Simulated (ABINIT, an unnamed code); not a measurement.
# MgH2 (P4_2/mnm): Bethe-Salpeter spectra with ABINIT, part 3 of 3

Aim: the absorption spectrum of MgH2 (P4_2/mnm) with electron-hole interaction, and what each part of the kernel does.

ABINIT 10.8.3 and the unnamed code; PBE and many-body steps on it, plane waves. Known limits of the many-body steps: not at the basis limit; coarse k mesh; bindings not settled in the k mesh.

So far. Step 12 (Empty states on the mesh, 6×6×8 mesh, 30 bands): On this mesh the gap is 3.790 eV.

### Step 14. Two recursion steps

Level of this step: Bethe-Salpeter equation on PBE with a scissors shift, plane waves, norm-conserving pseudopotentials (ABINIT).

The input, run.abi:

```
acell 3*1.0 Angstrom
rprim 
  4.516800000000 0.000000000000 0.000000000000
  0.000000000000 4.516800000000 0.000000000000
  0.000000000000 0.000000000000 3.020500000000
ntypat 2
znucl 12 1
natom 6
typat 1 1 2 2 2 2
xred 
  0.000000000000 0.000000000000 0.000000000000
  0.500000000000 0.500000000000 0.500000000000
  0.306000000000 0.306000000000 0.000000000000
  0.194000000000 0.806000000000 0.500000000000
  0.694000000000 0.694000000000 0.000000000000
  0.806000000000 0.194000000000 0.500000000000
pp_dirpath "pseudos"
pseudos "Mg.upf, H.upf"
ecut 38
ngkpt 4 4 4
nshiftk 1
shiftk 0 0 0
kptopt 1
chksymbreak 0
istwfk *1
occopt 1
irdwfk 1
optdriver 99
bs_calctype 1
mbpt_sciss 1.973 eV
bs_loband 10
nband 15
bs_exchange_term 1
bs_coulomb_term 11
bs_coupling 0
bs_algorithm 2
bs_freq_mesh 0 10 0.1 eV
zcut 0.15 eV
ecuteps 4
ecutwfn 19
inclvkb 2
irdscr 1
bs_haydock_niter 2
indata_prefix "in"
outdata_prefix "out"
tmpdata_prefix "tmp"
```

Launch:

```
$ OMP_NUM_THREADS=1 mpirun -n 8 abinit run.abi > log
```

Numbers of over 12 decimals in the logs are rounded to 6 here.

Log:

```text
.Version 10.8.3 of ABINIT. v10.8.2 released Aug 2026.

 Symmetries : space group P4_2/m n m (#136); Bravais tP (primitive tetrag.)
[... echo of the input left out ...]
== DATASET  1 ==================================================================
-   mpi_nproc: 8, omp_nthreads: 1 (-1 if OMP is not activated)

--- !DatasetInfo
iteration_state: {dtset: 1, }
dimensions: {natom: 6, nkpt: 18, mband: 15, nsppol: 1, nspinor: 1, nspden: 1, mpw: 1663, }
cutoff_energies: {ecut:  19.0, pawecutdg:  -1.0, }
electrons: {nelect:   2.40000000E+01, charge:   0.00000000E+00, occopt:   1.00000000E+00, tsmear:   1.00000000E-02, }

 Exciton: Calculation of dielectric properties by solving the Bethe-Salpeter equation
 in frequency domain and reciprocal space on a transitions basis set.
 Based on a program developed by L. Reining, V. Olevano, F. Sottile,
 S. Albrecht, and G. Onida. Incorporated in ABINIT by M. Giantomassi.

.Using double precision arithmetic ; gwpc =  8

[... cell and pseudopotentials left out ...]
--------------------------------------------------------------------------------

 ==== K-mesh for the wavefunctions ====
 Number of points in the irreducible wedge :    18
[... list of points left out ...]
 Together with 16 symmetry operations and time-reversal symmetry
 yields    64 points in the full Brillouin Zone.

 ==== Q-mesh for the screening function ====
 Number of points in the irreducible wedge :    18
[... list of points left out ...]
 Together with 16 symmetry operations and time-reversal symmetry
 yields    64 points in the full Brillouin Zone.

 vcoul_init : cutoff-mode = AUXILIARY_FUNCTION
 q-points for optical limit:   1
     1)      0.000010    0.000020    0.000030
 setmesh: FFT mesh size selected  =    30x   30x   20
[...]
q = (  1.358469  0.000000  0.000000) [r.l.u.]
 q = (  0.000000  1.358469  0.000000) [r.l.u.]
 q = (  0.000000  0.000000  0.908443) [r.l.u.]
 q = (  1.358469  0.000000  0.000000) [r.l.u.]
 q = (  0.000000  1.358469  0.000000) [r.l.u.]
 q = (  0.000000  0.000000  0.908443) [r.l.u.]
 Number of electrons calculated from density =   23.9111; Expected =   24.0000
 average of density, n =  0.057499
 r_s =    1.6072
 omega_plasma =   23.1306 [eV]

. Writing resonant excitonic Hamiltonian on file out_BSR; file size=   0.00 [Gb].
 Writing KS-RPA macroscopic dielectric function without local fields to file: out_RPA_NLF_MDF
 Writing GW-RPA macroscopic dielectric function without local fields to file: out_GW_NLF_MDF
 WARNING: Haydock algorithm did not converge within   2.00E-02 after 2 iterations.
 WARNING: Haydock algorithm did not converge within   2.00E-02 after 2 iterations.
 WARNING: Haydock algorithm did not converge within   2.00E-02 after 2 iterations.
 WARNING: Haydock algorithm did not converge within   2.00E-02 after 2 iterations.
 WARNING: Haydock algorithm did not converge within   2.00E-02 after 2 iterations.
 WARNING: Haydock algorithm did not converge within   2.00E-02 after 2 iterations.
 Writing EXC Macroscopic dielectric function to file: out_EXC_MDF

 Macroscopic dielectric function:
 omega [eV] <KS_RPA_nlf>  <GW_RPA_nlf>  <BSE>
   0.0000   3.2973   0.0000   2.7461   0.0000   2.9559   0.0000
   0.1000   3.2979   0.0018   2.7463   0.0008   2.9562   0.0009
   0.2000   3.2997   0.0037   2.7471   0.0016   2.9572   0.0018
[...]
0.8000   3.3369   0.0152   2.7628   0.0064   2.9757   0.0075
   0.9000   3.3477   0.0172   2.7674   0.0072   2.9810   0.0084

== END DATASET(S) ==============================================================
================================================================================

 -outvars: echo values of variables after computation  --------
           etotal      0.0000000000E+00
            nband          15
             nkpt          18
          spgroup         136
 [... the other variables as echoed above ...]

 Calculation completed.
```

The run ended normally, though the input holds a fault or crude settings.

The fault put into this input: two recursion steps.

### Step 15. The runs together

| run | mesh | transitions | broadening (eV) | direct gap (eV) | lowest state (eV) | binding (eV) | mesh cell's term (eV) | tallest peak (eV) | height |
| --- | --- | --- | --- | --- | --- | --- | --- | --- | --- |
| excitons | 4×4×4 | 1536 | 0.15 | 6.638 | 5.919 | 0.719 | 0.708 | 6.80 | 24.9 |
| triplet (no exchange term) | 4×4×4 | 1024 | 0.15 | 6.638 | 5.836 | 0.802 | 0.708 | - | - |
| beyond Tamm-Dancoff | 4×4×4 | 1024 | 0.15 | 6.638 | 5.920 | 0.718 | 0.708 | 6.90 | 23.0 |
| model screening | 4×4×4 | 1536 | 0.15 | 6.638 | - | - | 0.653 | 7.00 | 25.7 |
| denser, shifted k mesh (4×4×6) | 4×4×6 | 2304 | 0.15 | 6.698 | - | - | 0.570 | 6.90 | 17.1 |
| denser, shifted k mesh (6×6×8) | 6×6×8 | 6912 | 0.15 | 6.582 | - | - | 0.395 | 6.50 | 17.1 |

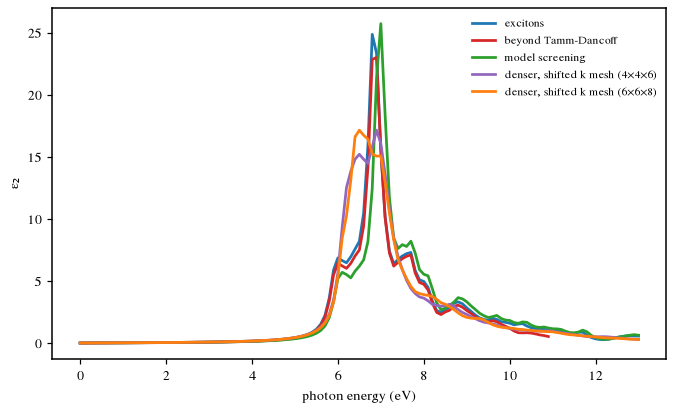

The spectra of the runs.

### Step 16. Results

* excitons: lowest state 5.919 eV (not settled in the k mesh)
* triplet (no exchange term): lowest state 5.836 eV (not settled in the k mesh)
* beyond Tamm-Dancoff: lowest state 5.920 eV (not settled in the k mesh)
* model screening: tallest peak 7.0 eV
* denser, shifted k mesh (4×4×6): tallest peak 6.9 eV
* denser, shifted k mesh (6×6×8): tallest peak 6.5 eV

What this shows: On the 4×4×4 mesh the lowest exciton lies at 5.919 eV, 0.719 eV below the direct gap; one cell of the mesh carries a screened Coulomb term of 0.71 eV by a cubic estimate, rough for this lattice, so this binding is not shown settled. Triplet (no exchange term), against «excitons (4×4×4)»: the lowest state moves by −0.083 eV (keys changed: nband, bs_exchange_term and bs_freq_mesh). Triplets are dark. Beyond Tamm-Dancoff, against «excitons (4×4×4)»: the lowest state stays within 0.01 eV (keys changed: nband, bs_coupling and bs_freq_mesh). Model screening, against «excitons (4×4×4)»: the tallest peak goes from 6.80 eV to 7.00 eV (keys changed: bs_coulomb_term, bs_algorithm, irdscr, mdf_epsinf, irdden, bs_haydock_niter and bs_haydock_tol). Denser, shifted k mesh (4×4×6), against «model screening (4×4×4)»: the tallest peak goes from 7.00 eV to 6.90 eV (keys changed: ngkpt, shiftk, kptopt and ecuteps). Denser, shifted k mesh (6×6×8), against «denser, shifted k mesh (4×4×6)»: the tallest peak goes from 6.90 eV to 6.50 eV (keys changed: ngkpt). For «beyond Tamm-Dancoff» the program prints the energy to 0.01 eV alone, so further digits and smaller shifts mean nothing. A rigid shift treats all transitions alike. In the G0W0 table the openings from the upper filled bands to the empty bands at the same k run from +1.62 to +2.14 eV (median +2.01), where the shift is +1.97 eV, so peaks stand off by such differences. Lines within a few meV of each other can be one level split by numerical noise, or distinct levels. Screening is static and electronic alone, and only transitions inside the band window count. The 4×4×4 mesh is coarse for this cell, which bears on the long-range parts of exchange and screening.

[Paths, hosts, dates, memory and timing lines, banners, echoed tables and standing remarks are left out of the program output.]

[Logs are printed without paths, hosts, clocks, repeated set-up lines and the standing remarks that a program may print on its own settings, such as how far it seeks lower states.]

[Runs of the session that timed out or met a known fault of the program may be left out.]

[Hosts, paths, dates, database ids (printed as entryN), source tags and the programs' standing remarks are cut or masked in the printed files.]

[G0W0 gaps are taken among the corrected bands and points alone; a level outside them can change the order at an edge.]

[Where the unnamed code stands beside ABINIT at settings called matched, ABINIT's density can come from a denser mesh and the files from another edition; pairs whose starting gaps differed by over 0.03 eV were left out, so agreement reads better than it is.]
